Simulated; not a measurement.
**Levels of theory for the phonons of Ru (P6_3/mmc, 2 atoms in the cell)**

Which level is worth its cost for the vibrations of Ru (P6_3/mmc, 2 atoms in the cell)?

Main program and level: unnamed code; DFT PBEsol, scalar-relativistic, plane waves, PAW; PAW set soft_1, in the first sound run; inputs show where later runs differ.

## 1. Set-up

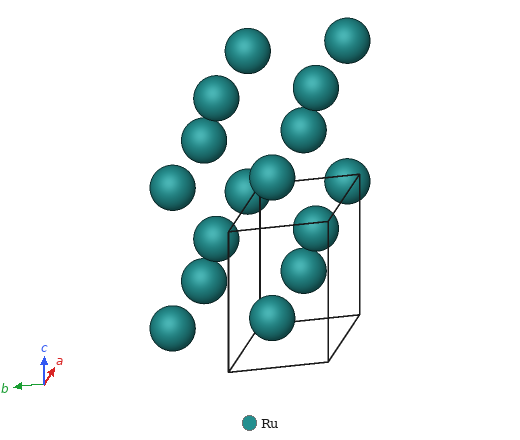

The starting structure, seen from a free direction (ruthenium teal). 2×2×2 cells are drawn.

## 2. Bringing the structure to rest

The cell and atoms are relaxed, since residual forces and stress would shift the frequencies.

input.yaml reads:

```yaml
crystal:
  lattice:
    - [2.7058, 0.0, 0.0]
    - [-1.3529, 2.3432915376, 0.0]
    - [0.0, 0.0, 4.2819]
  atoms:
    - { symbol: Ru, position: [0.3333333333, 0.6666666667, 0.25] }
    - { symbol: Ru, position: [0.6666666667, 0.3333333333, 0.75] }
kpoints:
  mp_grid: { grid: [18, 18, 10] }
hamiltonian:
  xc: pbesol
  pseudopotentials: { kind: paw, paw: { folder: soft_1 }, xc_functional: pbe }
scf:
  occupations: { method: gaussian, width: 0.1 }
output:
  forces: true
  stress: true
  eigenvalues: true
relax:
  adjacent_minimum: "off"
  f_tol: 0.005
  max_steps: 80
  cell: { stress_tol: 0.05 }
```

On the command line:

```bash
> dft run input.yaml --threads 8 --pin off --max-ram 16384MiB --backend cpu --events-out ev --progress --plain --runs-dir out
```

Numbers of over 12 decimals in the logs are rounded to 6 here.

Output:

```text
Engine: dft, aarch64-unknown-linux-gnu
Pseudopotentials: kind: paw
Pseudopotential: Ru, paw, valence charge 16, recommended cutoff 420 eV (normal), soft_1/Ru.paw
Functional definition: PBEsol
  exchange = pbesol_x
  correlation = pbesol_c
Crystal: 2 atoms, lattice volume = 27.149 Å³
Basis set: ecut = 420 eV, 537 PW (Γ), exchange–correlation on 40×40×60 points (8 copies of the dense FFT grid, shifted against one another)
Bands: 20, of which v1, the nominal top of the filled ones, is band 16 counted from 1 (15 counted from 0)
Symmetry: 24 space group operations
Space group: P63/mmc (ITA 194), of the structure as read, at distance tolerance 3.0e-5 Å
k-points: 222 of 3240
Non-local potential: Ru, projectors of the file, l = 0: 3, l = 1: 2, l = 2: 2, l = 3: 1
PAW form: soft (Blöchl's): semilocal exchange-correlation on the pseudo side does not see the compensation charge
PAW frozen core: Ru, regenerated for the run's functional, and the local potential with it (the file was generated under x = pbe(κ = 0.804, μ = 0.219515), c = pbe(β = 0.066725))
PAW one-centre angular grid: Ru, 590 points (default); XC on 64 Gauss nodes
Initial density: superposition of atomic densities (chi_scale 0.1, normalization cell)
Initial wavefunctions: pseudopotential atomic-orbital guess
Functional: x = pbesol(κ = 0.804, μ = 0.123457), c = pbesol(β = 0.046)
SCF iter   1: F=—  HF=-11634.582469 eV  |F-HF|=—  |Δ(HF+E_count)|=         —  Δρ=1.31e-1  dr2=4.49e0  ethr=3.10e-3  ⟨swp⟩=5.0  Hψ=17320  notcnv=0
preconditioner: auto → none  [metal: Δε(μ)=0.011 eV  Ē_g=6.225 eV  σ=0.100 eV  W_gap=0.06  n_scr=8 (ndim 8)  ℏωp=28.5 eV  f_vac=0.000  D(μ)=1.80/eV (n_scr^D=22)  sad-step TF]
SCF iter   2: F=—  HF=-11633.500338 eV  |F-HF|=—  |Δ(HF+E_count)|=    1.08e0  Δρ=7.02e-2  dr2=1.28e0  ethr=3.10e-3  ⟨swp⟩=2.3  Hψ=8958  notcnv=0  defer=50
SCF iter   3: F=—  HF=-11633.086307 eV  |F-HF|=—  |Δ(HF+E_count)|=   4.14e-1  Δρ=3.99e-3  dr2=1.66e-3  ethr=3.10e-3  ⟨swp⟩=2.0  Hψ=6969  notcnv=0  defer=50
SCF iter   4: F=—  HF=-11633.087952 eV  |F-HF|=—  |Δ(HF+E_count)|=   1.65e-3  Δρ=3.27e-4  dr2=6.97e-6  ethr=5.18e-6  ⟨swp⟩=2.5  Hψ=9909  notcnv=0  defer=47
SCF iter   5: F=—  HF=-11633.087951 eV  |F-HF|=—  |Δ(HF+E_count)|=   1.14e-6  Δρ=1.59e-4  dr2=4.42e-6  ethr=2.18e-8  ⟨swp⟩=2.0  Hψ=7974  notcnv=0  defer=47
SCF iter   6: F=—  HF=-11633.087950 eV  |F-HF|=—  |Δ(HF+E_count)|=   1.54e-6  Δρ=2.72e-5  dr2=1.09e-7  ethr=1.38e-8  ⟨swp⟩=3.0  Hψ=8122  notcnv=0  defer=47
SCF iter   7: F=-11633.087950 eV  HF=-11633.087950 eV  |F-HF|=9.13e-10  |Δ(HF+E_count)|=   4.17e-8  Δρ=3.50e-6  dr2=2.29e-9  ethr=3.13e-10  ⟨swp⟩=5.1  Hψ=15128  notcnv=0
SCF 1 converged in 7 iterations: F = -11633.087950 eV  dr2 = 2.29e-9
  greatest PAW one-centre occupation: 1.000 electrons in one spin orbital (limit 2), on the Ru atom at site 1 (counted from 0), in its partial waves of l = 0
relax step   1: F+E_penalty+E_count = -11633.08794969 eV  Δ(F+E_penalty+E_count) = +0.000e0 eV  max|allowed force component| = 2.660e-17 eV/Å  Δτ_max = 0.0000 Å  P = -6.305 GPa  Ω = 27.149 Å³  (7 SCF iters, dr2 threshold 1.00e-7 eV, accepted)
Crystal: 2 atoms, lattice volume = 26.075 Å³
Initial density: handed on by an earlier stage of this run
Initial wavefunctions: those handed on with the density
iter 1 solved again at ethr=6.49e-6 eV; its pass at ethr=3.10e-3 eV (dr2=2.08e-3 eV) is discarded
SCF iter   1: F=—  HF=-11633.086392 eV  |F-HF|=—  |Δ(HF+E_count)|=         —  Δρ=3.14e-3  dr2=1.65e-3  ethr=6.49e-6  ⟨swp⟩=1.0  Hψ=22943  notcnv=0
preconditioner: auto → none  [metal: Δε(μ)=0.003 eV  Ē_g=6.174 eV  σ=0.100 eV  W_gap=0.02  n_scr=8 (ndim 8)  ℏωp=29.1 eV  f_vac=0.000  D(μ)=1.71/eV (n_scr^D=22)]
SCF iter   2: F=—  HF=-11633.086163 eV  |F-HF|=—  |Δ(HF+E_count)|=   2.29e-4  Δρ=1.36e-3  dr2=1.68e-4  ethr=5.14e-6  ⟨swp⟩=2.0  Hψ=5962  notcnv=0
SCF iter   3: F=—  HF=-11633.086178 eV  |F-HF|=—  |Δ(HF+E_count)|=   1.47e-5  Δρ=3.03e-4  dr2=1.02e-5  ethr=5.24e-7  ⟨swp⟩=1.0  Hψ=4440  notcnv=0
iter 4 did not close the SCF: its close was put off for the readings that it lacked (scf_convergence_deferred on its scf_iter line)
SCF iter   4: F=-11633.086181 eV  HF=-11633.086181 eV  |F-HF|=2.22e-8  |Δ(HF+E_count)|=   2.95e-6  Δρ=2.75e-5  dr2=3.65e-8  ethr=3.19e-8  ⟨swp⟩=2.4  Hψ=7077  notcnv=0
iter 5 did not close the SCF: its close was put off for the readings that it lacked (scf_convergence_deferred on its scf_iter line)
SCF iter   5: F=-11633.086181 eV  HF=-11633.086181 eV  |F-HF|=1.18e-10  |Δ(HF+E_count)|=   4.32e-8  Δρ=1.27e-6  dr2=2.79e-10  ethr=1.14e-10  ⟨swp⟩=2.3  Hψ=7370  notcnv=0
SCF iter   6: F=-11633.086181 eV  HF=-11633.086181 eV  |F-HF|=1.82e-12  |Δ(HF+E_count)|=  1.02e-10  Δρ=2.48e-7  dr2=6.93e-12  ethr=1.00e-12  ⟨swp⟩=1.0  Hψ=11760  notcnv=0
SCF 2 converged in 6 iterations: F = -11633.086181 eV  dr2 = 6.93e-12
relax step   2: F+E_penalty+E_count = -11633.08618067 eV  Δ(F+E_penalty+E_count) = +1.769e-3 eV  max|allowed force component| = 4.626e-17 eV/Å  Δτ_max = 0.0000 Å  P = +7.878 GPa  Ω = 26.075 Å³  energy of the carried Pulay correction = +1.673e-3 eV  (6 SCF iters, dr2 threshold 2.00e-7 eV, rejected (line search))
Crystal: 2 atoms, lattice volume = 26.662 Å³
iter 1 solved again at ethr=1.44e-6 eV; its pass at ethr=3.10e-3 eV (dr2=4.59e-4 eV) is discarded
SCF iter   1: F=—  HF=-11633.098957 eV  |F-HF|=—  |Δ(HF+E_count)|=         —  Δρ=1.71e-3  dr2=4.96e-4  ethr=1.44e-6  ⟨swp⟩=1.1  Hψ=22821  notcnv=0
preconditioner: auto → none  [metal: Δε(μ)=0.003 eV  Ē_g=5.991 eV  σ=0.100 eV  W_gap=0.02  n_scr=8 (ndim 8)  ℏωp=28.8 eV  f_vac=0.000  D(μ)=1.77/eV (n_scr^D=22)]
SCF iter   2: F=—  HF=-11633.098895 eV  |F-HF|=—  |Δ(HF+E_count)|=   6.20e-5  Δρ=7.54e-4  dr2=5.29e-5  ethr=1.44e-6  ⟨swp⟩=2.0  Hψ=6008  notcnv=0
SCF iter   3: F=—  HF=-11633.098891 eV  |F-HF|=—  |Δ(HF+E_count)|=   3.32e-6  Δρ=1.63e-4  dr2=3.29e-6  ethr=1.65e-7  ⟨swp⟩=1.0  Hψ=4440  notcnv=0
SCF iter   4: F=—  HF=-11633.098892 eV  |F-HF|=—  |Δ(HF+E_count)|=   7.16e-7  Δρ=1.59e-5  dr2=1.24e-8  ethr=1.03e-8  ⟨swp⟩=2.1  Hψ=6429  notcnv=0
SCF iter   5: F=—  HF=-11633.098892 eV  |F-HF|=—  |Δ(HF+E_count)|=   1.53e-8  Δρ=6.14e-7  dr2=6.97e-11  ethr=3.86e-11  ⟨swp⟩=2.5  Hψ=8036  notcnv=0
SCF iter   6: F=-11633.098892 eV  HF=-11633.098892 eV  |F-HF|=0.00e0  |Δ(HF+E_count)|=  2.00e-11  Δρ=1.28e-7  dr2=1.66e-12  ethr=1.00e-12  ⟨swp⟩=5.7  Hψ=18830  notcnv=0
SCF 3 converged in 6 iterations: F = -11633.098892 eV  dr2 = 1.66e-12
relax step   3: F+E_penalty+E_count = -11633.09889220 eV  Δ(F+E_penalty+E_count) = -1.094e-2 eV  max|allowed force component| = 2.313e-17 eV/Å  Δτ_max = 0.0000 Å  P = -0.265 GPa  Ω = 26.662 Å³  energy of the carried Pulay correction = +7.491e-4 eV  (6 SCF iters, accepted)
[...]
relax step   4: F+E_penalty+E_count = -11633.09894028 eV  Δ(F+E_penalty+E_count) = -4.807e-5 eV  max|allowed force component| = 1.850e-17 eV/Å  Δτ_max = 0.0000 Å  P = -0.001 GPa  Ω = 26.642 Å³  energy of the carried Pulay correction = +7.799e-4 eV  (6 SCF iters, dr2 threshold 2.00e-7 eV, accepted)
Basis set: ecut = 420 eV, 537 PW (Γ), exchange–correlation on 36×36×60 points (8 copies of the dense FFT grid, shifted against one another)
Initial wavefunctions: pseudopotential atomic-orbital guess (no wavefunctions were taken with the density)
iter 1 solved again at ethr=1.66e-8 eV; its pass at ethr=3.10e-3 eV (dr2=5.30e-6 eV) is discarded
SCF iter   1: F=—  HF=-11633.098190 eV  |F-HF|=—  |Δ(HF+E_count)|=         —  Δρ=3.46e-5  dr2=3.49e-8  ethr=1.66e-8  ⟨swp⟩=3.6  Hψ=31925  notcnv=0
SCF iter   2: F=—  HF=-11633.098178 eV  |F-HF|=—  |Δ(HF+E_count)|=   1.11e-5  Δρ=1.68e-5  dr2=6.11e-9  ethr=1.09e-10  ⟨swp⟩=2.5  Hψ=7934  notcnv=0
SCF iter   3: F=—  HF=-11633.098178 eV  |F-HF|=—  |Δ(HF+E_count)|=   2.30e-8  Δρ=2.44e-6  dr2=2.61e-10  ethr=1.91e-11  ⟨swp⟩=2.9  Hψ=6732  notcnv=0
iter 4 did not close the SCF: its close was put off for the readings that it lacked (scf_convergence_deferred on its scf_iter line)
SCF iter   4: F=-11633.098178 eV  HF=-11633.098178 eV  |F-HF|=3.64e-12  |Δ(HF+E_count)|=  4.69e-10  Δρ=1.60e-7  dr2=1.13e-12  ethr=1.00e-12  ⟨swp⟩=2.9  Hψ=7997  notcnv=0
iter 5 did not close the SCF: its close was put off for the readings that it lacked (scf_convergence_deferred on its scf_iter line)
SCF iter   5: F=-11633.098178 eV  HF=-11633.098178 eV  |F-HF|=3.64e-12  |Δ(HF+E_count)|=  3.64e-12  Δρ=2.74e-8  dr2=1.31e-13  ethr=1.00e-12  ⟨swp⟩=1.0  Hψ=4440  notcnv=0
iter 6 did not close the SCF: its close was put off for the readings that it lacked (scf_convergence_deferred on its scf_iter line)
SCF iter   6: F=-11633.098178 eV  HF=-11633.098178 eV  |F-HF|=7.28e-12  |Δ(HF+E_count)|=  3.64e-12  Δρ=5.34e-9  dr2=2.13e-15  ethr=1.00e-12  ⟨swp⟩=1.0  Hψ=4440  notcnv=0
iter 7 did not close the SCF: its close was put off for the readings that it lacked (scf_convergence_deferred on its scf_iter line)
SCF iter   7: F=-11633.098178 eV  HF=-11633.098178 eV  |F-HF|=0.00e0  |Δ(HF+E_count)|=  3.64e-12  Δρ=1.70e-9  dr2=4.21e-16  ethr=1.00e-12  ⟨swp⟩=1.0  Hψ=4440  notcnv=0
SCF iter   8: F=-11633.098178 eV  HF=-11633.098178 eV  |F-HF|=1.82e-12  |Δ(HF+E_count)|=    0.00e0  Δρ=1.27e-10  dr2=3.31e-18  ethr=1.00e-12  ⟨swp⟩=1.9  Hψ=10789  notcnv=0
SCF 5 converged in 8 iterations: F = -11633.098178 eV  dr2 = 3.31e-18
relax step   5: F+E_penalty+E_count = -11633.09817846 eV  Δ(F+E_penalty+E_count) = +7.618e-4 eV  max|allowed force component| = 2.082e-17 eV/Å  Δτ_max = 0.0000 Å  P = -0.024 GPa  Ω = 26.642 Å³  stress off target by 2.87e-2 GPa  SCF on the basis re-selected at this cell (its energy is not comparable with the rows above)  (8 SCF iters)
basis re-selected at this cell: Δ(F+E_penalty+E_count) = +7.618e-4 eV, ΔP = -0.023 GPa vs the last step (what re-selecting the basis moved, of the pressure what is left beyond the Pulay correction that the steps carried, after the strain that the cell walked since its last selection, with what the two solves' SCF thresholds leave and, on support functions, any second-order correction that the steps lacked; it is no measure of the basis error at this ecutwfc). The dense FFT grid was sized anew with the basis: this SCF ran on 18×18×30 points, the steps before it on 20×20×30, so part of this shift can come from that change (see relax.cell in the input reference). [rest of the remark cut]
SCF converged after 8 iterations
Free energy (F): -11633.098178 eV
Harris-Foulkes:  -11633.098178 eV  (|F-HF|=1.82e-12)
Internal energy: -11633.089318 eV  (E = F + TS)
E sigma→0 (E₀):  -11633.093748 eV
Entropy (-TS):   -0.008861 eV (-4.430 meV/atom)
Fermi energy:    23.720504 eV
--- Per-component energies (eV) ---
  E_band       = -100.670251
  E_kinetic    = 921.638555
  E_local      = -2500.926624  (includes V_loc(G=0)·N_el)
  E_nonlocal   = 828.515652
  E_hartree    = 826.725419
  E_xc         = -338.989037
  E_vxc        = -430.099468  (∫ρ·V_xc dr)
  E_paw        = -6879.993261  (= ΣΔE_a)
  E_vpaw       = -573.250376  (= ΣTr[D̂ρ^β])
  E_aug_tail   = 0.001173  (compensation charges beyond the density's cutoff)
  E_ewald      = -4490.567788
  E_core_change = 0.506593  (= ΣΔE_core)
  E_smearing   = -0.008861  (= −TS)
  E_closure    = -0.000000  (closes the sum)
  Σ components = -11633.098178   (vs F -11633.098178, Δ=0.00e0)
--- Forces (eV/Å), atoms counted from 1 ---
  atom   1  Ru     0.00000000    -0.00000000    -0.00000000
  atom   2  Ru     0.00000000     0.00000000     0.00000000
  max |Σ_I F_I| component: 2.31e-17 eV/Å
--- Stress (GPa, compression-positive) ---
       -0.028727      -0.000000       0.000000
       -0.000000      -0.028727       0.000000
        0.000000       0.000000      -0.015486
  P = ⅓ Tr σ = -0.0243 GPa (-0.243 kbar)
--- Band table (eV; the first three rows and the last of 222) ---
  k-point 0: bands = [... 12 lower, 21.2354, 21.7527, 21.7527, 22.2894, 22.2894, 24.9583, 24.9583, 24.9889]
  k-point 1: bands = [... 12 lower, 21.1770, 21.6830, 21.6830, 22.4527, 22.4527, 24.6091, 24.9668, 24.9668]
  k-point 2: bands = [... 12 lower, 21.0214, 21.5016, 21.5016, 22.8445, 22.8445, 23.6796, 24.9603, 24.9603]
  k-point 221: bands = [... 12 lower, 20.9286, 20.9286, 22.5021, 22.5021, 25.0001, 25.0001, 32.3018, 32.3018]
--- Relaxed structure (4 steps of the walk, 3 accepted, 1 SCFs on fresh bases) ---
  F+E_penalty+E_count = -11633.09817846 eV   max|allowed force component| = 2.082e-17 eV/Å   (the final SCF, on the basis selected at the relaxed cell)
  cell:  # Å, volume = 26.6419 Å³
    - [2.689685, 0, 0.0]
    - [-1.344842, 2.329335, -5.571705922485859e-19]
    - [0.0, -1.0181186253133064e-18, 4.252380]
  atoms:
    - { symbol: Ru, position: [0.333333, 0.666667, 0.250000] }
    - { symbol: Ru, position: [0.666667, 0.333333, 0.750000] }
```

Wall time 7.2 s (8 threads of Arm Neoverse N1, shared host); peak memory 0.43 GiB; 50 s of CPU time.

Relaxation path:

| step | energy less that of the first step (eV) | largest force component (eV/Å) | pressure (GPa) | volume (Å³) |
| --- | --- | --- | --- | --- |
| 1 | 0.0000 | 0.0000 | -6.31 | 27.15 |
| 2 | 0.0018 | 0.0000 | 7.88 | 26.08 |
| 3 | -0.0109 | 0.0000 | -0.26 | 26.66 |
| 4 | -0.0110 | 0.0000 | 0.00 | 26.64 |
| 5* | -0.0102 | 0.0000 | -0.02 | 26.64 |

Relaxation steps marked * repeat the geometry before them on a plane-wave basis chosen anew for their cell, so energy and pressure can jump there. Relaxation step 2 was tried and not accepted.

The run keeps the 24 symmetry operations that it works with, so distortions that break them were not tested.

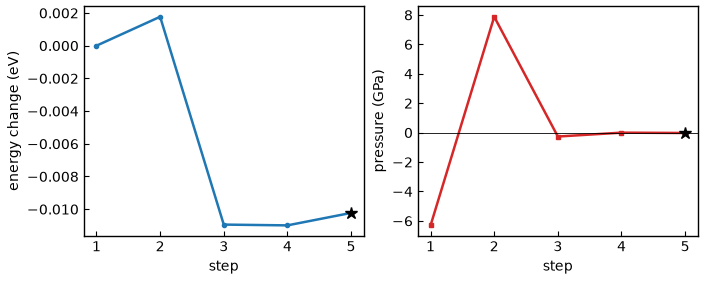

Energy and pressure along the relaxation. Stars mark steps on a basis chosen anew.

| conventional cell, symmetrised | before | after | change |
| --- | --- | --- | --- |
| a (Å) | 2.706 | 2.690 | -0.6 % |
| b (Å) | 2.706 | 2.690 | -0.6 % |
| c (Å) | 4.282 | 4.252 | -0.7 % |
| volume (Å³/atom) | 13.57 | 13.32 | -1.9 % |

The relaxed structure:

```xyz
2
Lattice="2.6897 0.0000 0.0000 -1.3448 2.3293 0.0000 0.0000 0.0000 4.2524" Properties=species:S:1:pos:R:3 pbc="T T T"
Ru    0.0000    1.5529    1.0631
Ru    1.3448    0.7764    3.1893
```

Numbers from this step:

| Quantity | Value |
| --- | --- |
| pressure | -0.02431 GPa |
| volume per atom | 13.32 Å³ |
| gap on the k-mesh | 0 eV |

In this step the volume went from 13.57 to 13.32 Å³/atom.

## 3. Relaxing to small forces for the phonons

Phonons need a cell at rest on their own settings, so the relaxation is repeated with tight tolerances on forces and stress, using the mesh and the filling of the phonon run that follows.

input.yaml reads:

```yaml
crystal:
  lattice:
    - [2.6896847676, 0.0, 0.0]
    - [-1.3448423838, 2.3293353369, 0.0]
    - [0.0, 0.0, 4.2523798017]
  atoms:
    - { symbol: Ru, position: [0.3333333333, 0.6666666667, 0.25] }
    - { symbol: Ru, position: [0.6666666667, 0.3333333333, 0.75] }
kpoints:
  mp_grid: { grid: [18, 18, 12] }
hamiltonian:
  xc: pbesol
  pseudopotentials: { kind: paw, paw: { folder: soft_1 }, xc_functional: pbe }
scf:
  occupations: { method: methfessel_paxton, width: 0.2 }
output:
  forces: true
  stress: true
  eigenvalues: true
  write_density: true
  write_potential: true
  elf: true
  volumetric_format: npy
relax:
  adjacent_minimum: "off"
  f_tol: 0.001
  max_steps: 60
  cell: { stress_tol: 0.01 }
```

Output:

```text
[...]
Crystal: 2 atoms, lattice volume = 26.642 Å³
Basis set: ecut = 420 eV, 537 PW (Γ), exchange–correlation on 36×36×60 points (8 copies of the dense FFT grid, shifted against one another)
Bands: 20, of which v1, the nominal top of the filled ones, is band 16 counted from 1 (15 counted from 0)
Symmetry: 24 space group operations
[...]
k-points: 259 of 3888
[...]
k-point 258: bands = [... 12 lower, 20.9317, 20.9317, 22.5060, 22.5060, 25.0001, 25.0001, 32.3014, 32.3014]
--- Relaxed structure (3 steps of the walk, 3 accepted, 1 SCFs on fresh bases) ---
[...]
cell:  # Å, volume = 26.6387 Å³
    - [2.690499, 0.0, 0.0]
    - [-1.345250, 2.330041, 0.0]
    - [0.0, 0.0, 4.249296]
  atoms:
    - { symbol: Ru, position: [0.333333, 0.666667, 0.250000] }
    - { symbol: Ru, position: [0.666667, 0.333333, 0.750000] }
[key lines of the parts left out:]
SCF converged after 5 iterations
Free energy (F): -11633.095649 eV
Fermi energy:    23.734907 eV
P = ⅓ Tr σ = 0.0005 GPa (0.005 kbar)
```

Wall time 6.3 s (8 threads); peak memory 0.44 GiB.

Little changed from the start: no atom moved by 0.005 Å and no cell edge by 0.1 %.

This step gave:

* pressure: 4.99e-4 GPa

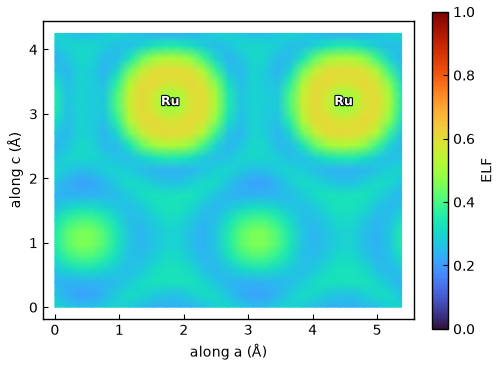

ELF in the ac plane at fractional y = 0.333, with atoms of Ru within 0.2 Å of it. It is the smooth field of the valence electrons, not physical close to the nuclei.

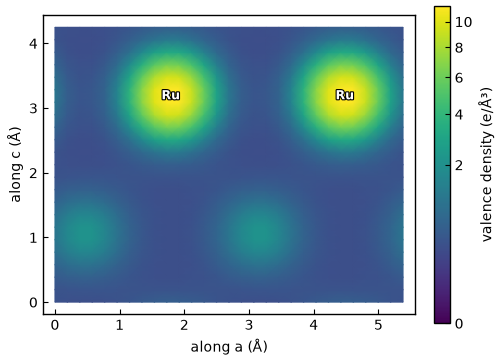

Valence density in the ac plane at fractional y = 0.333, with atoms of Ru within 0.2 Å of it. It is the smooth field of the valence electrons, not physical close to the nuclei. The colour scale is stretched toward low values.

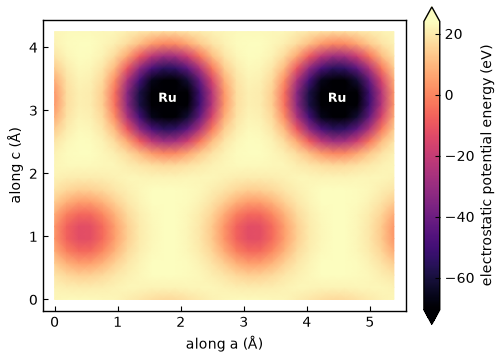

Electrostatic potential energy in the ac plane at fractional y = 0.333, with atoms of Ru within 0.2 Å of it. With pseudopotentials it is smooth inside the atoms' cores, unlike the true potential.

The forces vanish by symmetry and the pressure is 0.000 GPa, within the tolerances set. The cell now holds 13.32 Å³/atom.

[end of part 1 of 3]

[Logs are printed without paths, hosts, clocks, repeated set-up lines and the standing remarks that a program may print on its own settings, such as how far it seeks lower states.]

[Hosts, paths, dates, database ids (printed as entryN), source tags and the programs' standing remarks are cut or masked in the printed files.]
